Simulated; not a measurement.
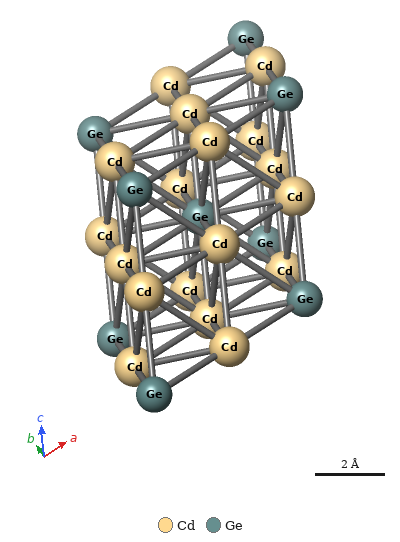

Fig. 1: The starting structure (ball-and-stick view of the cell of the calculation, seen slightly off an axis). Near neighbours in the crystal (not all of them lie inside the picture): Cd has 8 Cd at 3.11 Å and 4 Ge at 3.11 Å; Ge has 12 Cd at 3.11 Å.

# Run report: Cd₃Ge, geometry relaxation

- system: Cd₃Ge (8 atoms in the cell)
- method: DFT r2SCAN, scalar-relativistic, plane waves, PAW, no spin polarisation

The structure derives from a Materials Project entry. It belongs to a series of runs on one base structure; here: 6 of 6 Ni sites taken by Cd, cell and atoms relaxed.

## What the program printed
```
Engine: dft, x86_64-unknown-linux-gnu
Pseudopotentials: kind: paw
Pseudopotential: Cd, paw, valence charge 20, recommended cutoff 500 eV (meta_gga), Cd.paw
Pseudopotential: Ge, paw, valence charge 14, recommended cutoff 500 eV (meta_gga), Ge.paw
Functional definition: r2SCAN
  parameter k0 = 0.174
  parameter k1 = 0.065
  parameter a1 = 4.9479
  exchange = r2scan_x(k0 = k0, k1 = k1, a1 = a1)
  correlation = r2scan_c
Crystal: 8 atoms, lattice volume = 170.067 Å³
Basis set: ecut = 500 eV, 4285 PW (Γ), exchange–correlation on 192×192×192 points (64 copies of the dense FFT grid, shifted against one another)
Bands: 89, of which v1, the nominal top of the filled ones, is band 74 counted from 1 (73 counted from 0)
Symmetry: 96 space group operations
Space group: Pm-3m (ITA 221), of the structure as read, at distance tolerance 5.5e-5 Å
k-points: 29 of 512
Non-local potential: Cd, projectors of the file, l = 0: 3, l = 1: 2, l = 2: 2, l = 3: 1
Non-local potential: Ge, projectors of the file, l = 0: 2, l = 1: 2, l = 2: 3, l = 3: 1
PAW form: soft (Blöchl's): semilocal exchange-correlation on the pseudo side does not see the compensation charge
PAW frozen core: Cd, regenerated for the run's functional (the file was generated under x = pbe(κ = 0.804, μ = 0.2195149727645171), c = pbe(β = 0.06672455060314922))
PAW frozen core: Ge, regenerated for the run's functional (the file was generated under x = pbe(κ = 0.804, μ = 0.2195149727645171), c = pbe(β = 0.06672455060314922))
PAW one-centre angular grid: Cd, 590 points (default); XC on 160 Gauss nodes
PAW one-centre angular grid: Ge, 590 points (default); XC on 160 Gauss nodes
Initial density: superposition of atomic densities (neutral atoms: chi_scale 0, normalization atom), corrected by the library's trained network
Initial wavefunctions: pseudopotential atomic-orbital guess
Functional: x = r2scan, c = r2scan; τ floored in thin density (d = 2e-4 eV/Å³)
SCF iter   1: F=—  HF=-58213.552755 eV  |F-HF|=—  |Δ(HF+E_count)|=         —  Δρ=7.25e-3  dr2=6.71e-2  dr2_τ=3.85e-2  ethr=1.77e-3  ⟨swp⟩=5.2  Hψ=8320  notcnv=0  defer=59
preconditioner: auto → Kerker (q_TF=auto, 2.666 Å⁻¹)  [metal: Δε(μ)=0.025 eV  Ē_g=16.064 eV  σ=0.100 eV  W_gap=0.14  n_scr=58 (ndim 8)  ℏωp=28.5 eV  f_vac=0.000  D(μ)=3.43/eV (n_scr^D=14)]
SCF iter   2: F=—  HF=-58213.573833 eV  |F-HF|=—  |Δ(HF+E_count)|=   2.11e-2  Δρ=4.07e-3  dr2=2.40e-2  dr2_τ=2.09e-3  ethr=4.53e-5  ⟨swp⟩=2.0  Hψ=4536  notcnv=0  defer=163
SCF iter   3: F=—  HF=-58213.575141 eV  |F-HF|=—  |Δ(HF+E_count)|=   1.31e-3  Δρ=1.68e-3  dr2=7.18e-3  dr2_τ=2.01e-4  ethr=1.62e-5  ⟨swp⟩=2.2  Hψ=2797  notcnv=0  defer=163
SCF iter   4: F=—  HF=-58213.574964 eV  |F-HF|=—  |Δ(HF+E_count)|=   1.77e-4  Δρ=5.14e-4  dr2=9.53e-4  dr2_τ=2.69e-5  ethr=4.85e-6  ⟨swp⟩=2.0  Hψ=3812  notcnv=0  defer=163
SCF iter   5: F=—  HF=-58213.575008 eV  |F-HF|=—  |Δ(HF+E_count)|=   4.39e-5  Δρ=1.16e-4  dr2=2.78e-5  dr2_τ=1.47e-6  ethr=6.44e-7  ⟨swp⟩=2.0  Hψ=3515  notcnv=0  defer=163
SCF iter   6: F=—  HF=-58213.574919 eV  |F-HF|=—  |Δ(HF+E_count)|=   8.88e-5  Δρ=5.02e-5  dr2=7.68e-6  dr2_τ=7.07e-8  ethr=1.88e-8  ⟨swp⟩=2.0  Hψ=3518  notcnv=0  defer=163
SCF iter   7: F=—  HF=-58213.574926 eV  |F-HF|=—  |Δ(HF+E_count)|=   6.44e-6  Δρ=2.02e-5  dr2=6.93e-7  dr2_τ=2.67e-8  ethr=5.19e-9  ⟨swp⟩=2.0  Hψ=3525  notcnv=0  defer=163
SCF iter   8: F=-58213.574927 eV  HF=-58213.574926 eV  |F-HF|=2.18e-8  |Δ(HF+E_count)|=   6.72e-7  Δρ=7.93e-6  dr2=9.50e-8  dr2_τ=3.38e-9  ethr=6.76e-11  ⟨swp⟩=8.2  Hψ=12515  notcnv=0
SCF 1 converged in 8 iterations: F = -58213.574927 eV  dr2 = 9.50e-8
  greatest PAW one-centre occupation: 1.001 electrons in one spin orbital (limit 2), on the Cd atom at site 5 (counted from 0), in its partial waves of l = 1
relax step   1: F+E_penalty+E_count = -58213.57492651 eV  Δ(F+E_penalty+E_count) = +0.000e0 eV  max|allowed force component| = 3.247e-28 eV/Å  Δτ_max = 0.0000 Å  P = -0.039 GPa  Ω = 170.067 Å³  (8 SCF iters, dr2 threshold 1.00e-7 eV, accepted)
Initial density: handed on by an earlier stage of this run
Initial wavefunctions: pseudopotential atomic-orbital guess (no wavefunctions were taken with the density)
iter 1 solved again at ethr=3.81e-9 eV; its pass at ethr=3.10e-3 eV (dr2=5.64e-6 eV) is discarded
SCF iter   1: F=—  HF=-58213.574926 eV  |F-HF|=—  |Δ(HF+E_count)|=         —  Δρ=7.97e-6  dr2=9.54e-8  dr2_τ=3.52e-9  ethr=3.81e-9  ⟨swp⟩=3.8  Hψ=14994  notcnv=0
preconditioner: auto → Kerker (q_TF=auto, 2.666 Å⁻¹)  [metal: Δε(μ)=0.025 eV  Ē_g=15.974 eV  σ=0.100 eV  W_gap=0.14  n_scr=58 (ndim 8)  ℏωp=28.5 eV  f_vac=0.000  D(μ)=3.49/eV (n_scr^D=14)]
SCF iter   2: F=—  HF=-58213.574927 eV  |F-HF|=—  |Δ(HF+E_count)|=   1.47e-8  Δρ=3.78e-6  dr2=3.05e-8  dr2_τ=9.00e-10  ethr=6.44e-11  ⟨swp⟩=2.0  Hψ=3713  notcnv=0
SCF iter   3: F=—  HF=-58213.574927 eV  |F-HF|=—  |Δ(HF+E_count)|=   3.28e-8  Δρ=1.98e-6  dr2=1.01e-8  dr2_τ=9.85e-11  ethr=2.06e-11  ⟨swp⟩=2.0  Hψ=3741  notcnv=0
SCF iter   4: F=—  HF=-58213.574927 eV  |F-HF|=—  |Δ(HF+E_count)|=   1.72e-8  Δρ=5.62e-7  dr2=7.53e-10  dr2_τ=1.23e-11  ethr=6.83e-12  ⟨swp⟩=2.0  Hψ=3759  notcnv=0
SCF iter   5: F=-58213.574927 eV  HF=-58213.574927 eV  |F-HF|=2.91e-11  |Δ(HF+E_count)|=  4.29e-10  Δρ=2.78e-7  dr2=1.77e-10  dr2_τ=3.05e-12  ethr=1.00e-12  ⟨swp⟩=4.9  Hψ=8237  notcnv=0
SCF 2 converged in 5 iterations: F = -58213.574927 eV  dr2 = 1.77e-10
  greatest PAW one-centre occupation: 1.001 electrons in one spin orbital (limit 2), on the Cd atom at site 1 (counted from 0), in its partial waves of l = 1
relax step   2: F+E_penalty+E_count = -58213.57492656 eV  Δ(F+E_penalty+E_count) = -5.427e-8 eV  max|allowed force component| = 2.501e-28 eV/Å  Δτ_max = 0.0000 Å  P = -0.039 GPa  Ω = 170.067 Å³  stress off target by 3.91e-2 GPa  SCF on the basis re-selected at this cell (its energy is not comparable with the rows above)  (5 SCF iters)
```

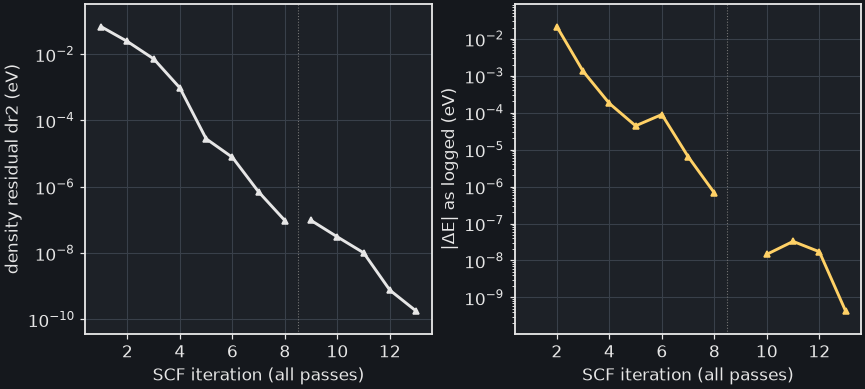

Fig. 2: Convergence of the self-consistent field: density residual dr2 and size of the energy change against the SCF iteration. The dotted lines part the SCF passes of the relaxation: geometry steps, rejected trials and re-solves on a re-selected basis. The passes take 8 and 5 iterations.

```
basis re-selected at this cell: Δ(F+E_penalty+E_count) = -5.427e-8 eV, ΔP = -0.000 GPa vs the last step (what re-selecting the basis moved, of the pressure what is left beyond the Pulay correction that the steps carried, after the strain that the cell walked since its last selection, with what the two solves' SCF thresholds leave and, on support functions, any second-order correction that the steps lacked; it is no measure of the basis error at this ecutwfc). This SCF's stress stands 3.91e-2 GPa from its target on what of the cell is left free (relax.cell.stress_tol is 1.50e-1 GPa) and its largest allowed force component is 2.50e-28 eV/Å (relax.f_tol is 1.50e-2 eV/Å): within both
SCF converged after 5 iterations
Free energy (F): -58213.574927 eV
Harris-Foulkes:  -58213.574927 eV  (|F-HF|=2.91e-11)
Internal energy: -58213.557486 eV  (E = F + TS)
E sigma→0 (E₀):  -58213.566206 eV
Entropy (-TS):   -0.017440 eV (-2.180 meV/atom)
Fermi energy:    13.508002 eV
--- Per-component energies (eV) ---
  E_band       = -2808.178407
  E_kinetic    = 3252.660761
  E_local      = -22202.557394  (includes V_loc(G=0)·N_el)
  E_nonlocal   = 1031.508224
  E_hartree    = 10302.931279
  E_xc         = -1150.203833
  E_vxc        = -1616.235343  (∫ρ·V_xc dr)
  E_paw        = -28689.540281  (= ΣΔE_a)
  E_vpaw       = -3992.645985  (= ΣTr[D̂ρ^β])
  E_aug_tail   = 0.000072  (compensation charges beyond the density's cutoff)
  E_vtau       = 113.228175  (kinetic-family band-sum trace: ∫τ·v_τ [+ j·A + Jᵃ·Aᵃ] dr)
  E_ewald      = -20752.796157
  E_core_change = -5.560156  (= ΣΔE_core)
  E_smearing   = -0.017440  (= −TS)
  E_closure    = 0.000000  (closes the sum)
  Σ components = -58213.574927   (vs F -58213.574927, Δ=0.00e0)
--- Forces (eV/Å), atoms counted from 1 ---
  atom   1  Cd    -0.00000000    -0.00000000     0.00000000
  atom   2  Cd    -0.00000000     0.00000000    -0.00000000
  atom   3  Cd    -0.00000000    -0.00000000     0.00000000
  atom   4  Cd    -0.00000000     0.00000000     0.00000000
  atom   5  Cd    -0.00000000     0.00000000    -0.00000000
  atom   6  Cd    -0.00000000     0.00000000     0.00000000
  atom   7  Ge    -0.00000000    -0.00000000    -0.00000000
  atom   8  Ge    -0.00000000    -0.00000000     0.00000000
  max |Σ_I F_I| component: 2.27e-27 eV/Å
--- Stress (GPa, compression-positive) ---
       -0.039131       0.000000       0.000000
        0.000000      -0.039131       0.000000
        0.000000      -0.000000      -0.039131
  P = ⅓ Tr σ = -0.0391 GPa (-0.391 kbar)
--- Band table (eV; the first three rows and the last of 29) ---
  k-point 0: bands = ["-92.4857", "-92.4836", "-92.4836", "-92.4836", "-92.4824", "-92.4824", "-52.6631", "-52.6462", "-52.6462", "-52.6462", "-52.6284", "-52.6284", "-52.6252", "-52.6252", "-52.6252", "-52.6120", "-52.6120", "-52.6120", "-52.6090", "-52.6090", "-52.6090", "-52.6023", "-52.6023", "-52.6023", "-11.7023", "-11.7023", "-11.7023", "-11.7012", "-11.7012", "-11.7012", "-11.7008", "-11.7008", "-11.6973", "-11.6973", "2.5134", "2.7053", "3.3235", "3.4007", "3.4007", "3.4007", "3.5313", "3.5313", "3.5313", "3.7103", "3.7103", "3.8670", "3.8670", "3.8670", "4.2624", "4.2624", "4.2624", "4.2846", "4.2846", "4.2846", "4.3967", "4.3967", "4.4911", "4.4911", "4.7270", "4.7400", "4.7400", "4.7400", "4.8346", "4.8346", "4.8346", "6.9596", "9.8610", "9.8610", "9.8610", "10.5158", "10.9891", "11.3487", "11.3487", "11.3487", "11.8337", "11.8337", "11.8337", "14.7240", "14.7240", "18.1326", "18.1326", "18.1326", "20.9431", "20.9431", "20.9431", "22.1425", "22.1425", "22.1425", "23.0730"]
  k-point 1: bands = ["-92.4857", "-92.4837", "-92.4836", "-92.4836", "-92.4825", "-92.4825", "-52.6622", "-52.6466", "-52.6454", "-52.6454", "-52.6289", "-52.6289", "-52.6248", "-52.6247", "-52.6247", "-52.6123", "-52.6123", "-52.6116", "-52.6098", "-52.6090", "-52.6090", "-52.6027", "-52.6027", "-52.6027", "-11.7022", "-11.7022", "-11.7022", "-11.7012", "-11.7012", "-11.7012", "-11.7006", "-11.7006", "-11.6974", "-11.6974", "2.5879", "2.7481", "3.3657", "3.4151", "3.4268", "3.4268", "3.5286", "3.5656", "3.5656", "3.7272", "3.7272", "3.8649", "3.8649", "3.8981", "4.2305", "4.2355", "4.2643", "4.2643", "4.2894", "4.2894", "4.3827", "4.3827", "4.4788", "4.4788", "4.6918", "4.6918", "4.7032", "4.7418", "4.7910", "4.7910", "4.8180", "6.7118", "9.5608", "9.8539", "9.8539", "9.8813", "10.7894", "11.1628", "11.1628", "12.0508", "12.0508", "12.1840", "12.9654", "15.0584", "15.0584", "17.5535", "18.1237", "18.1237", "20.2304", "20.2304", "21.0945", "21.5385", "21.8976", "21.8976", "23.2670"]
  k-point 2: bands = ["-92.4854", "-92.4839", "-92.4834", "-92.4834", "-92.4826", "-92.4826", "-52.6598", "-52.6479", "-52.6431", "-52.6431", "-52.6304", "-52.6304", "-52.6236", "-52.6232", "-52.6232", "-52.6135", "-52.6135", "-52.6122", "-52.6106", "-52.6089", "-52.6089", "-52.6040", "-52.6040", "-52.6037", "-11.7020", "-11.7020", "-11.7020", "-11.7012", "-11.7012", "-11.7012", "-11.7002", "-11.7002", "-11.6977", "-11.6977", "2.7893", "2.8673", "3.4131", "3.4976", "3.4976", "3.5208", "3.5235", "3.6504", "3.6504", "3.7789", "3.7789", "3.8670", "3.8670", "3.9880", "4.0954", "4.1682", "4.2706", "4.2706", "4.3055", "4.3055", "4.3394", "4.3394", "4.4434", "4.4434", "4.5720", "4.5720", "4.6148", "4.6718", "4.6718", "4.7471", "4.7936", "6.1073", "8.8995", "9.1718", "9.8661", "9.8661", "10.7775", "10.7775", "11.4175", "12.6515", "12.6515", "13.4873", "14.7486", "15.7649", "15.7649", "16.3390", "17.7752", "17.7752", "19.7006", "19.7006", "20.1403", "21.1838", "21.1838", "21.5387", "23.2702"]
  k-point 28: bands = ["-92.4843", "-92.4843", "-92.4836", "-92.4836", "-92.4828", "-92.4828", "-52.6488", "-52.6488", "-52.6416", "-52.6416", "-52.6330", "-52.6330", "-52.6219", "-52.6219", "-52.6137", "-52.6137", "-52.6136", "-52.6136", "-52.6119", "-52.6119", "-52.6118", "-52.6118", "-52.6055", "-52.6055", "-11.7017", "-11.7017", "-11.7011", "-11.7011", "-11.7011", "-11.7011", "-11.6997", "-11.6997", "-11.6978", "-11.6978", "3.4180", "3.4180", "3.6101", "3.6101", "3.6856", "3.6856", "3.8033", "3.8033", "3.8313", "3.8313", "3.9061", "3.9061", "3.9738", "3.9738", "4.0635", "4.0635", "4.0874", "4.0874", "4.1024", "4.1024", "4.2017", "4.2017", "4.3625", "4.3625", "4.3761", "4.3761", "4.4628", "4.4628", "4.6345", "4.6345", "5.1171", "5.1171", "6.9740", "6.9740", "10.0841", "10.0841", "11.6322", "11.6322", "13.8190", "13.8190", "14.4357", "14.4357", "15.9292", "15.9292", "16.2911", "16.2911", "18.2974", "18.2974", "19.1897", "19.1897", "19.7484", "19.7484", "20.1045", "20.1045", "20.7181"]
--- Relaxed structure (1 steps of the walk, 1 accepted, 1 SCFs on fresh bases) ---
  F+E_penalty+E_count = -58213.57492656 eV   max|allowed force component| = 2.501e-28 eV/Å   (the final SCF, on the basis selected at the relaxed cell)
  cell:  # Å, volume = 170.0673 Å³
    - [-4.3974096975, 4.3974096975, 0.0]
    - [0.0, 4.3974096975, -4.3974096975]
    - [-4.3974096975, 0.0, -4.3974096975]
  atoms:
    - { symbol: Cd, position: [0.5, 0.5, 0.0] }
    - { symbol: Cd, position: [0.0, 0.0, 0.5] }
    - { symbol: Cd, position: [0.5, 0.0, 0.5] }
    - { symbol: Cd, position: [1.0, 0.5000000000000001, -1.1102230246251565e-16] }
    - { symbol: Cd, position: [0.0, 0.5, 0.5] }
    - { symbol: Cd, position: [0.5, 1.0, -1.1102230246251565e-16] }
    - { symbol: Ge, position: [0.5, 0.5, 0.5] }
    - { symbol: Ge, position: [0.0, 0.0, -0.0] }
```

## Trajectory as extended XYZ (Å, eV, eV/Å), 2 frames, from step=1 to step=2
```
8
Lattice="-4.3974 4.3974 0.0000 0.0000 4.3974 -4.3974 -4.3974 0.0000 -4.3974" Properties=species:S:1:pos:R:3:forces:R:3 step=1 energy=-58213.57493 pressure_GPa=-0.04
Cd   -2.1987    4.3974   -2.1987    0.0000   0.0000   0.0000
Cd   -2.1987    0.0000   -2.1987    0.0000   0.0000   0.0000
Cd   -4.3974    2.1987   -2.1987    0.0000   0.0000   0.0000
Cd   -4.3974    6.5961   -2.1987    0.0000   0.0000   0.0000
Cd   -2.1987    2.1987   -4.3974    0.0000   0.0000   0.0000
Cd   -2.1987    6.5961   -4.3974    0.0000   0.0000   0.0000
Ge   -4.3974    4.3974   -4.3974    0.0000   0.0000   0.0000
Ge    0.0000    0.0000    0.0000    0.0000   0.0000   0.0000
8
Lattice="-4.3974 4.3974 0.0000 0.0000 4.3974 -4.3974 -4.3974 0.0000 -4.3974" Properties=species:S:1:pos:R:3:forces:R:3 step=2 energy=-58213.57493 pressure_GPa=-0.04
Cd   -2.1987    4.3974   -2.1987    0.0000   0.0000   0.0000
Cd   -2.1987    0.0000   -2.1987    0.0000   0.0000   0.0000
Cd   -4.3974    2.1987   -2.1987    0.0000   0.0000   0.0000
Cd   -4.3974    6.5961   -2.1987    0.0000   0.0000   0.0000
Cd   -2.1987    2.1987   -4.3974    0.0000   0.0000   0.0000
Cd   -2.1987    6.5961   -4.3974    0.0000   0.0000   0.0000
Ge   -4.3974    4.3974   -4.3974    0.0000   0.0000   0.0000
Ge    0.0000    0.0000    0.0000    0.0000   0.0000   0.0000
```

This output came from the following input.

## Input file
```yaml
crystal:
  lattice:
    - [-4.3974096975, 4.3974096975, 0.0]
    - [0.0, 4.3974096975, -4.3974096975]
    - [-4.3974096975, 0.0, -4.3974096975]
  atoms:
    - { symbol: Cd, position: [0.5, 0.5, 0.0] }
    - { symbol: Cd, position: [0.0, 0.0, 0.5] }
    - { symbol: Cd, position: [0.5, 0.0, 0.5] }
    - { symbol: Cd, position: [1.0, 0.5, 0.0] }
    - { symbol: Cd, position: [0.0, 0.5, 0.5] }
    - { symbol: Cd, position: [0.5, 1.0, 0.0] }
    - { symbol: Ge, position: [0.5, 0.5, 0.5] }
    - { symbol: Ge, position: [0.0, 0.0, 0.0] }
basis:
  ecutwfc: 500
kpoints:
  mp_grid: { grid: [8, 8, 8] }
hamiltonian:
  xc: r2scan
scf:
  occupations: { method: gaussian, width: 0.1 }
output:
  forces: true
  stress: true
  eigenvalues: true
relax:
  adjacent_minimum: "off"
  f_tol: 0.015
  max_steps: 60
  cell: { stress_tol: 0.15 }
```

Run as:
```bash
dft run input.yaml --threads 1 --pin off --max-ram 2560MiB --backend cpu --events-out ev --progress --plain --runs-dir out
```

## Key numbers

| quantity | value |
| --- | --- |
| outcome | converged |
| space group (tolerance 0.01 Å) | Pm-3m (221) |
| electrons treated | 148 |
| free energy | −58213.5749 eV |
| Fermi energy | 13.508 eV |
| gap on the k-point mesh | none (metallic) |
| pressure | −0.04 GPa |
| final volume | 170.07 Å³ |
| largest force (length of the vector) at the end | under 0.001 eV/Å |
| final cell | a = 6.219 Å, b = 6.219 Å, c = 6.219 Å, α = 60.00°, β = 60.00°, γ = 60.00° |
| hardware | 1 thread of AMD EPYC (Zen 3), 192 GiB of memory available, shared host |
| wall time | 2.6 min |
| peak memory | 1.1 GiB |
